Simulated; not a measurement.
# The (100) face of hcp Y (10-atom slab): surface electronic structure

Wanted: the bands by layer, the work function or ionisation potential, and valence spectra of the (100) face of hcp Y (10-atom slab).

Calculated with an electronic-structure code; DFT, PBEsol, plane-wave PAW, default files, scalar-relativistic.

**1. The structure**

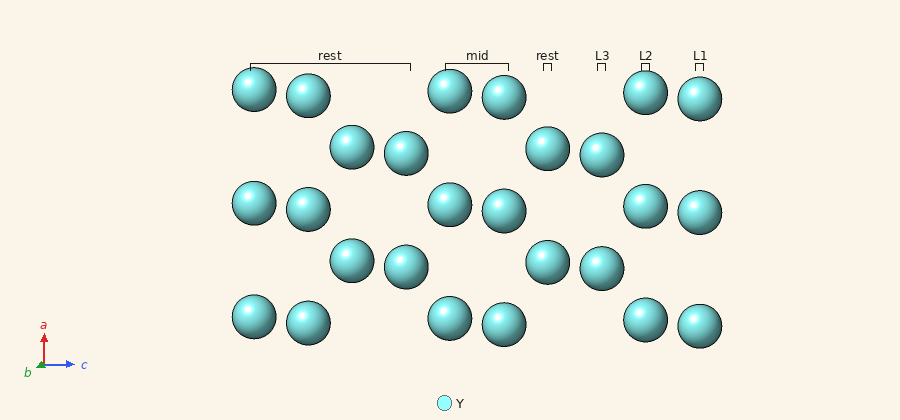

The starting structure, seen from the side, with the c axis across the page (yttrium light teal). 2×1×1 cells are drawn. Some periodic images of atoms are drawn too.

The cell holds 10 atoms: 10 Y. Cell: a = 3.647 Å, b = 5.731 Å, c = 30.741 Å, α = 90.0°, β = 90.0°, γ = 90.0°. It derives from Y. How the cell was made: stoichiometric; both faces alike. Regions: L1, 1 atom (1 Y); L2, 1 atom (1 Y); L3, 1 atom (1 Y); mid, 2 atoms (2 Y); rest, 5 atoms (5 Y). Vacuum lies along c.

As a file:

```xyz
10
Lattice="3.6474 0.0000 0.0000 0.0000 5.7306 0.0000 0.0000 0.0000 30.7408" Properties=species:S:1:pos:R:3
Y     3.6474    4.2980   22.7408
Y     3.6474    1.4326   20.6350
Y     1.8237    4.2980   19.5821
Y     1.8237    1.4326   17.4762
Y     3.6474    4.2980   16.4233
Y     3.6474    1.4326   14.3175
Y     1.8237    4.2980   13.2646
Y     1.8237    1.4326   11.1587
Y     3.6474    4.2980   10.1058
Y     3.6474    1.4326    8.0000
```

**2. Relaxation**

The cut or typed positions aren't at rest, and spectra shift with geometry, so the relaxation comes first. 4 atoms are held to stand for the bulk.

input.yaml reads:

```yaml
crystal:
  lattice:
    - [3.6474, 0.0, 0.0]
    - [0.0, 5.7306, 0.0]
    - [0.0, 0.0, 30.740791603]
  atoms:
    - { symbol: "Y", position: [1.0, 0.75, 0.739759467] }
    - { symbol: "Y", position: [1.0, 0.25, 0.671256762] }
    - { symbol: "Y", position: [0.5, 0.75, 0.63700541] }
    - { symbol: "Y", position: [0.5, 0.25, 0.568502705] }
    - { symbol: "Y", position: [1.0, 0.75, 0.534251352] }
    - { symbol: "Y", position: [1.0, 0.25, 0.465748648] }
    - { symbol: "Y", position: [0.5, 0.75, 0.431497295] }
    - { symbol: "Y", position: [0.5, 0.25, 0.36299459] }
    - { symbol: "Y", position: [1.0, 0.75, 0.328743238] }
    - { symbol: "Y", position: [1.0, 0.25, 0.260240533] }
kpoints:
  mp_grid: { grid: [8, 6, 1] }
scf:
  occupations: { method: fermi_dirac, width: 0.05 }
  n_extra_bands: 10
hamiltonian:
  xc: pbesol
  pseudopotentials: { kind: paw }
output:
  forces: true
  write_potential: true
  volumetric_format: []
relax:
  f_tol: 0.03
  max_steps: 45
  constraints: [{ sites: [3, 4, 5, 6] }]
```

Command:

```console
$ dft run input.yaml --threads 4 --pin off --max-ram 12288MiB --backend cpu --events-out ev --progress --plain --runs-dir out
```

Numbers of over 12 decimals in the logs are rounded to 6 here.

The program printed:

```text
scf.n_extra_bands = 10 over 55 filled bands (N_el = 110.0): the run solves 65 bands
Engine: dft, aarch64-unknown-linux-gnu
Pseudopotentials: kind: paw
Pseudopotential: Y, paw, valence charge 11, recommended cutoff 420 eV (normal), Y.paw
Functional definition: PBEsol
  exchange = pbesol_x
  correlation = pbesol_c
Crystal: 10 atoms, lattice volume = 642.538 Å³
Basis set: ecut = 420 eV, 12577 PW (Γ), exchange–correlation on 50×80×432 points (8 copies of the dense FFT grid, shifted against one another)
Bands: 65, of which v1, the nominal top of the filled ones, is band 55 counted from 1 (54 counted from 0)
Symmetry: 8 space group operations
Space group: Pmma (ITA 51), of the structure as read, at distance tolerance 8.6e-5 Å
k-points: 20 of 48
Non-local potential: Y, projectors of the file, l = 0: 3, l = 1: 2, l = 2: 2, l = 3: 1
PAW form: soft (Blöchl's): semilocal exchange-correlation on the pseudo side does not see the compensation charge
PAW frozen core: Y, regenerated for the run's functional, and the local potential with it (the file was generated under x = pbe(κ = 0.804, μ = 0.219515), c = pbe(β = 0.066725))
PAW one-centre angular grid: Y, 590 points (default); XC on 64 Gauss nodes
Initial density: superposition of atomic densities (neutral atoms: chi_scale 0, normalization atom), corrected by the library's trained network
Initial wavefunctions: pseudopotential atomic-orbital guess
Functional: x = pbesol(κ = 0.804, μ = 0.123457), c = pbesol(β = 0.046)
SCF iter   1: F=—  HF=-37947.010128 eV  |F-HF|=—  |Δ(HF+E_count)|=         —  Δρ=5.73e-3  dr2=8.43e0  ethr=1.77e-3  ⟨swp⟩=10.6  Hψ=5811  notcnv=0
preconditioner: auto → LDOS  [metal: Δε(μ)=0.011 eV  Ē_g=1.705 eV  σ=0.050 eV  W_gap=0.06  n_scr=74 (ndim 8)  ℏωp=8.0 eV  f_vac=0.402  D(μ)=24.65/eV (n_scr^D=206)  β→1.0]
SCF iter   2: F=—  HF=-37946.889975 eV  |F-HF|=—  |Δ(HF+E_count)|=   1.20e-1  Δρ=1.80e-3  dr2=3.87e-2  ethr=1.77e-3  ⟨swp⟩=1.5  Hψ=1518  notcnv=0  defer=1
SCF iter   3: F=—  HF=-37946.892522 eV  |F-HF|=—  |Δ(HF+E_count)|=   2.55e-3  Δρ=8.87e-4  dr2=4.97e-2  ethr=3.52e-5  ⟨swp⟩=3.5  Hψ=2742  notcnv=0
SCF iter   4: F=—  HF=-37946.890945 eV  |F-HF|=—  |Δ(HF+E_count)|=   1.58e-3  Δρ=2.75e-4  dr2=2.98e-3  ethr=3.52e-5  ⟨swp⟩=1.6  Hψ=1342  notcnv=0
SCF iter   5: F=—  HF=-37946.890818 eV  |F-HF|=—  |Δ(HF+E_count)|=   1.27e-4  Δρ=1.07e-4  dr2=2.69e-4  ethr=2.71e-6  ⟨swp⟩=2.8  Hψ=2252  notcnv=0
SCF iter   6: F=—  HF=-37946.890848 eV  |F-HF|=—  |Δ(HF+E_count)|=   2.95e-5  Δρ=3.61e-5  dr2=2.88e-5  ethr=2.45e-7  ⟨swp⟩=2.2  Hψ=2115  notcnv=0
SCF iter   7: F=-37946.890857 eV  HF=-37946.890857 eV  |F-HF|=2.63e-7  |Δ(HF+E_count)|=   9.32e-6  Δρ=1.25e-5  dr2=2.49e-6  ethr=2.05e-8  ⟨swp⟩=15.5  Hψ=12308  notcnv=0
SCF 1 converged in 7 iterations: F = -37946.890857 eV  dr2 = 2.49e-6
  Residual-converged pass: ⟨swp⟩=1.0  Hψ=1380  notcnv=0  max |occ|·‖R‖ = 7.1e-9 eV (tolerance 1.0e-8 eV)  dr2=2.49e-6  dr2_onsite=1.07e-8  max |Δocc| = 6.8e-10
  greatest PAW one-centre occupation: 0.993 electrons in one spin orbital (limit 2), on the Y atom at site 9 (counted from 0), in its partial waves of l = 0
relax step   1: F+E_penalty+E_count = -37946.89085736 eV  Δ(F+E_penalty+E_count) = +0.000e0 eV  max|allowed force component| = 6.920e-1 eV/Å  Δτ_max = 0.0000 Å  (7 SCF iters, dr2 threshold 2.25e-5 eV, accepted)
Initial density: handed on by an earlier stage of this run
Initial wavefunctions: those handed on with the density
iter 1 solved again at ethr=1.27e-3 eV; its pass at ethr=3.10e-3 eV (dr2=1.40e0 eV) is discarded
SCF iter   1: F=—  HF=-37947.186006 eV  |F-HF|=—  |Δ(HF+E_count)|=         —  Δρ=4.72e-3  dr2=1.24e0  ethr=1.27e-3  ⟨swp⟩=1.3  Hψ=4054  notcnv=0  defer=2
preconditioner: auto → LDOS  [metal: Δε(μ)=0.011 eV  Ē_g=1.795 eV  σ=0.050 eV  W_gap=0.06  n_scr=74 (ndim 8)  ℏωp=8.0 eV  f_vac=0.415  D(μ)=21.69/eV (n_scr^D=174)  β→1.0]
SCF iter   2: F=—  HF=-37947.096995 eV  |F-HF|=—  |Δ(HF+E_count)|=   8.90e-2  Δρ=1.87e-3  dr2=6.87e-2  ethr=1.13e-3  ⟨swp⟩=2.8  Hψ=1653  notcnv=0  defer=1
SCF iter   3: F=—  HF=-37947.094054 eV  |F-HF|=—  |Δ(HF+E_count)|=   2.94e-3  Δρ=7.90e-4  dr2=2.46e-2  ethr=6.24e-5  ⟨swp⟩=2.9  Hψ=2448  notcnv=0  defer=1
SCF iter   4: F=—  HF=-37947.093187 eV  |F-HF|=—  |Δ(HF+E_count)|=   8.67e-4  Δρ=4.07e-4  dr2=4.12e-3  ethr=2.23e-5  ⟨swp⟩=1.8  Hψ=1361  notcnv=0
SCF iter   5: F=—  HF=-37947.092935 eV  |F-HF|=—  |Δ(HF+E_count)|=   2.52e-4  Δρ=1.06e-4  dr2=2.57e-4  ethr=3.75e-6  ⟨swp⟩=2.2  Hψ=2215  notcnv=0
SCF iter   6: F=-37947.092930 eV  HF=-37947.092938 eV  |F-HF|=8.45e-6  |Δ(HF+E_count)|=   3.25e-6  Δρ=2.97e-5  dr2=2.79e-5  ethr=2.72e-8  ⟨swp⟩=13.8  Hψ=12620  notcnv=0
SCF 2 converged in 6 iterations: F = -37947.092930 eV  dr2 = 2.79e-5
  Residual-converged pass: ⟨swp⟩=1.1  Hψ=1382  notcnv=0  max |occ|·‖R‖ = 7.0e-9 eV (tolerance 1.0e-8 eV)  dr2=2.79e-5  dr2_onsite=4.65e-8  max |Δocc| = 2.7e-10
relax step   2: F+E_penalty+E_count = -37947.09292981 eV  Δ(F+E_penalty+E_count) = -2.021e-1 eV  max|allowed force component| = 2.904e-1 eV/Å  Δτ_max = 0.1982 Å  (6 SCF iters, dr2 threshold 2.99e-5 eV, accepted)
iter 1 solved again at ethr=2.07e-3 eV; its pass at ethr=3.10e-3 eV (dr2=2.28e0 eV) is discarded
SCF iter   1: F=—  HF=-37947.212916 eV  |F-HF|=—  |Δ(HF+E_count)|=         —  Δρ=4.74e-3  dr2=1.82e0  ethr=2.07e-3  ⟨swp⟩=1.1  Hψ=4026  notcnv=0
preconditioner: auto → LDOS  [metal: Δε(μ)=0.011 eV  Ē_g=1.816 eV  σ=0.050 eV  W_gap=0.05  n_scr=74 (ndim 8)  ℏωp=8.0 eV  f_vac=0.428  D(μ)=21.44/eV (n_scr^D=174)  β→1.0]
SCF iter   2: F=—  HF=-37947.131927 eV  |F-HF|=—  |Δ(HF+E_count)|=   8.10e-2  Δρ=1.95e-3  dr2=6.09e-2  ethr=1.66e-3  ⟨swp⟩=2.2  Hψ=1401  notcnv=0
SCF iter   3: F=—  HF=-37947.128223 eV  |F-HF|=—  |Δ(HF+E_count)|=   3.70e-3  Δρ=8.61e-4  dr2=2.49e-2  ethr=5.54e-5  ⟨swp⟩=3.0  Hψ=2484  notcnv=0
SCF iter   4: F=—  HF=-37947.127681 eV  |F-HF|=—  |Δ(HF+E_count)|=   5.42e-4  Δρ=4.03e-4  dr2=4.09e-3  ethr=2.26e-5  ⟨swp⟩=1.8  Hψ=1416  notcnv=0
SCF iter   5: F=—  HF=-37947.127165 eV  |F-HF|=—  |Δ(HF+E_count)|=   5.16e-4  Δρ=1.37e-4  dr2=5.48e-4  ethr=3.72e-6  ⟨swp⟩=2.5  Hψ=1851  notcnv=0
SCF iter   6: F=—  HF=-37947.127141 eV  |F-HF|=—  |Δ(HF+E_count)|=   2.43e-5  Δρ=3.59e-5  dr2=2.71e-5  ethr=4.98e-7  ⟨swp⟩=2.1  Hψ=1582  notcnv=0
SCF iter   7: F=—  HF=-37947.127148 eV  |F-HF|=—  |Δ(HF+E_count)|=   6.84e-6  Δρ=1.21e-5  dr2=6.51e-6  ethr=4.79e-9  ⟨swp⟩=15.4  Hψ=12216  notcnv=0
SCF iter   8: F=-37947.127148 eV  HF=-37947.127148 eV  |F-HF|=1.10e-7  |Δ(HF+E_count)|=   7.19e-7  Δρ=4.98e-6  dr2=4.07e-7  ethr=4.79e-9  ⟨swp⟩=13.2  Hψ=10468  notcnv=0
SCF 3 converged in 8 iterations: F = -37947.127148 eV  dr2 = 4.07e-7
relax step   3: F+E_penalty+E_count = -37947.12714818 eV  Δ(F+E_penalty+E_count) = -3.422e-2 eV  max|allowed force component| = 1.023e-1 eV/Å  Δτ_max = 0.1921 Å  (8 SCF iters, dr2 threshold 5.27e-6 eV, accepted)
SCF iter   1: F=—  HF=-37947.135453 eV  |F-HF|=—  |Δ(HF+E_count)|=         —  Δρ=1.16e-3  dr2=9.11e-2  ethr=9.51e-4  ⟨swp⟩=3.5  Hψ=2090  notcnv=0
preconditioner: auto → LDOS  [metal: Δε(μ)=0.005 eV  Ē_g=1.766 eV  σ=0.050 eV  W_gap=0.03  n_scr=74 (ndim 8)  ℏωp=8.0 eV  f_vac=0.421  D(μ)=22.36/eV (n_scr^D=186)  β→1.0]
SCF iter   2: F=—  HF=-37947.131466 eV  |F-HF|=—  |Δ(HF+E_count)|=   3.99e-3  Δρ=4.98e-4  dr2=4.53e-3  ethr=8.28e-5  ⟨swp⟩=1.4  Hψ=1509  notcnv=0
SCF iter   3: F=—  HF=-37947.131288 eV  |F-HF|=—  |Δ(HF+E_count)|=   1.78e-4  Δρ=2.37e-4  dr2=2.20e-3  ethr=4.12e-6  ⟨swp⟩=2.2  Hψ=2218  notcnv=0
SCF iter   4: F=—  HF=-37947.131202 eV  |F-HF|=—  |Δ(HF+E_count)|=   8.54e-5  Δρ=7.93e-5  dr2=7.65e-5  ethr=2.00e-6  ⟨swp⟩=2.0  Hψ=1491  notcnv=0
SCF iter   5: F=—  HF=-37947.130946 eV  |F-HF|=—  |Δ(HF+E_count)|=   2.56e-4  Δρ=3.14e-5  dr2=2.71e-5  ethr=6.96e-8  ⟨swp⟩=2.6  Hψ=2325  notcnv=0
SCF iter   6: F=-37947.130946 eV  HF=-37947.130946 eV  |F-HF|=1.52e-7  |Δ(HF+E_count)|=   2.03e-7  Δρ=8.46e-6  dr2=1.15e-6  ethr=1.18e-9  ⟨swp⟩=11.9  Hψ=11434  notcnv=0
SCF 4 converged in 6 iterations: F = -37947.130946 eV  dr2 = 1.15e-6
relax step   4: F+E_penalty+E_count = -37947.13094596 eV  Δ(F+E_penalty+E_count) = -3.798e-3 eV  max|allowed force component| = 9.562e-3 eV/Å  Δτ_max = 0.0471 Å  (6 SCF iters, dr2 threshold 1.30e-6 eV, accepted)
iter 1 solved again at ethr=1.04e-9 eV; its pass at ethr=3.10e-3 eV (dr2=1.15e-6 eV) is discarded
SCF iter   1: F=—  HF=-37947.130976 eV  |F-HF|=—  |Δ(HF+E_count)|=         —  Δρ=8.47e-6  dr2=1.15e-6  ethr=1.04e-9  ⟨swp⟩=1.1  Hψ=3168  notcnv=0
preconditioner: auto → LDOS  [metal: Δε(μ)=0.008 eV  Ē_g=1.774 eV  σ=0.050 eV  W_gap=0.04  n_scr=74 (ndim 8)  ℏωp=8.0 eV  f_vac=0.422  D(μ)=22.26/eV (n_scr^D=186)  β→1.0]
SCF iter   2: F=—  HF=-37947.130946 eV  |F-HF|=—  |Δ(HF+E_count)|=   2.93e-5  Δρ=4.27e-6  dr2=6.68e-7  ethr=1.04e-9  ⟨swp⟩=2.4  Hψ=1908  notcnv=0
SCF iter   3: F=—  HF=-37947.130946 eV  |F-HF|=—  |Δ(HF+E_count)|=   9.13e-8  Δρ=2.30e-6  dr2=1.00e-7  ethr=6.07e-10  ⟨swp⟩=2.0  Hψ=1773  notcnv=0
SCF iter   4: F=-37947.130946 eV  HF=-37947.130946 eV  |F-HF|=3.93e-8  |Δ(HF+E_count)|=   3.14e-8  Δρ=1.05e-6  dr2=4.45e-8  ethr=9.09e-11  ⟨swp⟩=11.6  Hψ=9180  notcnv=0
SCF 5 converged in 4 iterations: F = -37947.130946 eV  dr2 = 4.45e-8
relax step   5: F+E_penalty+E_count = -37947.13094639 eV  Δ(F+E_penalty+E_count) = -4.283e-7 eV  max|allowed force component| = 9.551e-3 eV/Å  Δτ_max = 0.0000 Å  (4 SCF iters, accepted)
NSCF: frozen V_eff on 20 k-points
the search or the solves at the SCF's close seem to have found levels that the self-consistency loop had missed (the run counts 1). By its estimate they hold under 1e-12 electrons; where the run keeps them, the occupations were computed again with them
WARN: The output density's exchange-correlation potential varies sharply where the density is thin. Do not read a vacuum level from v_tot or v_xc, or from such a field of the output density. On a cell that repeats whose density bears no net charge and no dipole along the vacuum's axis use v_es (v_loc + v_h of the components); under efield.dipole_correction with no amplitude use v_es + v_field, which holds any externa [...]
SCF converged after 4 iterations
Free energy (F): -37947.130946 eV
Harris-Foulkes:  -37947.130946 eV  (|F-HF|=3.93e-8)
Internal energy: -37946.948740 eV  (E = F + TS)
E sigma→0 (E₀):  -37947.039843 eV
Entropy (-TS):   -0.182207 eV (-18.221 meV/atom)
Fermi energy:    3.357150 eV
--- Per-component energies (eV) ---
  E_band       = -1877.883498
  E_kinetic    = 3039.465667
  E_local      = -72629.535713  (includes V_loc(G=0)·N_el)
  E_nonlocal   = 519.066943
  E_hartree    = 34854.936637
  E_xc         = -1708.217751
  E_vxc        = -1969.852517  (∫ρ·V_xc dr)
  E_paw        = -27734.650023  (= ΣΔE_a)
  E_vpaw       = -546.939921  (= ΣTr[D̂ρ^β])
  E_aug_tail   = 0.000025  (compensation charges beyond the density's cutoff)
  E_ewald      = 25710.497747
  E_core_change = 1.487728  (= ΣΔE_core)
  E_smearing   = -0.182207  (= −TS)
  E_closure    = 0.000000  (closes the sum)
  Σ components = -37947.130946   (vs F -37947.130946, Δ=0.00e0)
--- Forces (eV/Å), atoms counted from 1 ---
  atom   1  Y      0.00000000     0.00000000    -0.00955054
  atom   2  Y      0.00000000     0.00000000     0.00291390
  atom   3  Y      0.00000000     0.00000000     0.00752787
  atom   4  Y      0.00000000     0.00000000    -0.18644497
  atom   5  Y      0.00000000     0.00000000    -0.10471134
  atom   6  Y      0.00000000     0.00000000     0.10471134
  atom   7  Y      0.00000000     0.00000000     0.18644497
  atom   8  Y      0.00000000     0.00000000    -0.00752787
  atom   9  Y      0.00000000     0.00000000    -0.00291390
  atom  10  Y      0.00000000     0.00000000     0.00955054
  max |Σ_I F_I| component: 1.04e-17 eV/Å
--- Band table (eV; the first three rows and the last of 20) ---
  k-point 0: bands = [... 51 lower, 2.9271, 3.1983, 3.2220, 3.3505, 3.4400, 3.7546, 3.8237, 4.0706, ... 6 higher]
  k-point 1: bands = [... 51 lower, 2.9498, 3.1938, 3.2204, 3.2884, 3.4588, 3.6026, 3.8137, 3.9513, ... 6 higher]
  k-point 2: bands = [... 51 lower, 3.1319, 3.3009, 3.3402, 3.3617, 3.4723, 3.6562, 3.7357, 3.9492, ... 6 higher]
  k-point 19: bands = [... 51 lower, 3.0304, 3.4300, 3.4300, 3.4668, 3.4668, 3.5936, 3.5936, 3.7701, ... 6 higher]
--- Relaxed structure (5 steps of the walk, 5 accepted, 0 SCFs on fresh bases) ---
  F+E_penalty+E_count = -37947.13094639 eV   max|allowed force component| = 9.551e-3 eV/Å
  atoms:
    - { symbol: Y, position: [1.0, 0.750000, 0.728597] }
    - { symbol: Y, position: [1.0, 0.250000, 0.667597] }
    - { symbol: Y, position: [0.5, 0.750000, 0.635258] }
    - { symbol: Y, position: [0.5, 0.250000, 0.568503] }
    - { symbol: Y, position: [1.0, 0.750000, 0.534251] }
    - { symbol: Y, position: [1.0, 0.250000, 0.465749] }
    - { symbol: Y, position: [0.5, 0.750000, 0.431497] }
    - { symbol: Y, position: [0.5, 0.250000, 0.364742] }
    - { symbol: Y, position: [1.0, 0.750000, 0.332403] }
    - { symbol: Y, position: [1.0, 0.250000, 0.271403] }
```

Elapsed: 62 s, on 4 threads of Arm Neoverse V1, shared host; peak memory 1.6 GiB.

Relaxation path:

```csv
step,energy less that of the first step (eV),largest force component (eV/Å)
1,0.0000,0.6920
2,-0.2021,0.2904
3,-0.2363,0.1023
4,-0.2401,0.0096
5,-0.2401,0.0096
```

The run keeps the 8 symmetry operations that it works with, so distortions that break them were not tested.

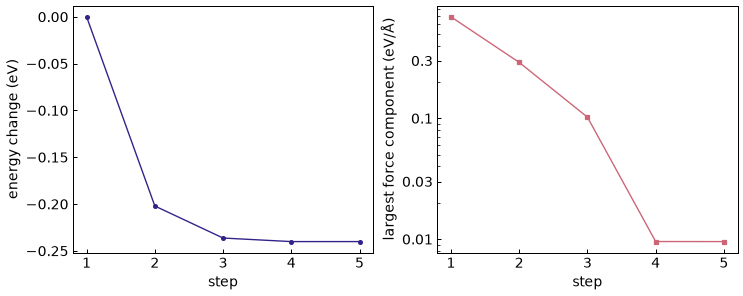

Energy and largest force along the relaxation.

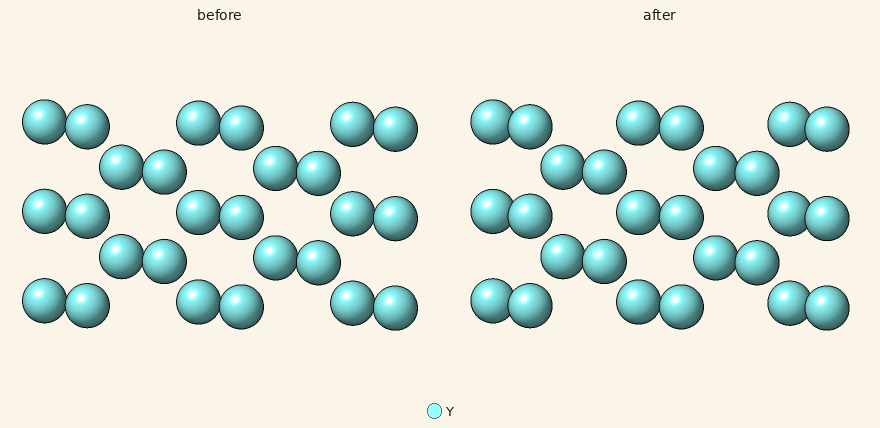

Before and after, at one scale.

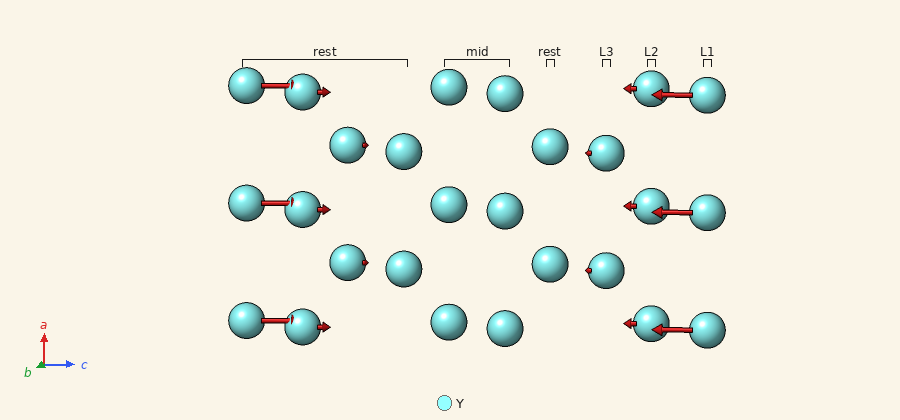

Displacements in the relaxation, exaggerated; the longest in the cell stands for 0.34 Å. 2×1×1 cells are drawn. Some periodic images of atoms are drawn too.

The atoms that moved most (Å):

```csv
atom,dx,dy,dz,length
Y1,0.000,0.000,-0.343,0.343
Y10,0.000,0.000,0.343,0.343
Y2,0.000,0.000,-0.113,0.113
Y9,0.000,0.000,0.113,0.113
Y3,0.000,0.000,-0.054,0.054
Y8,0.000,0.000,0.054,0.054
```

This step gave:

| Item | Value |
| --- | --- |
| free energy | -37947.1309 eV |
| energy at zero smearing | -37947.0398 eV |
| smearing term TS | 0.1822 eV |
| Fermi energy | 3.357 eV |
| symmetry operations | 8 |
| work function, upper face | 2.900 eV |
| work function, lower face | 2.900 eV |

The relaxation ends 24 meV an atom lower, with a largest force component of 0.0096 eV/Å on the free atoms.

(Continued in part 2 of 2.)

[Logs are printed without paths, hosts, clocks, repeated set-up lines and the standing remarks that a program may print on its own settings, such as how far it seeks lower states.]

[Hosts, paths, dates, database ids (printed as entryN), source tags and the programs' standing remarks are cut or masked in the printed files.]

[Maps of the electrostatic potential energy from the program leave out the sawtooth potential of an applied field or a dipole correction, so their vacuum need not be flat; work functions include it.]
